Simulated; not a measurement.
# Ga on the P site in GaP: how the atoms around it move

Ga on the P site in GaP, a crystal with space group F4̄3m: neutral, in a supercell of 54 atoms. The atoms were relaxed with r²SCAN.

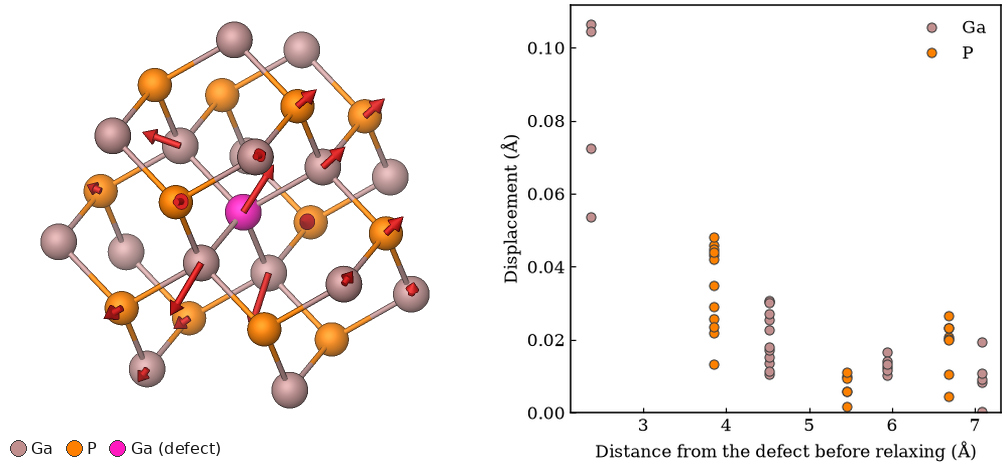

Left: the surroundings of the defect before relaxing, with arrows 14 times as long as the displacements. Right: how far each other atom moves.

The nearest neighbours of the Ga atom are four Ga. Some of them move toward it and others away: Ga from 2.36 Å to 2.33–2.50 Å. The largest displacement of another atom is 0.11 Å; beyond 5.8 Å, half the shortest distance between a defect and its periodic image, no atom moves by more than 0.03 Å.

Cost of the run (relaxation of atoms, r2SCAN, Ga14P13, 54 atoms, k-mesh 2×2×2, cutoff 500 eV): 13 min of wall time on 4 threads of Arm Neoverse V2, shared host.
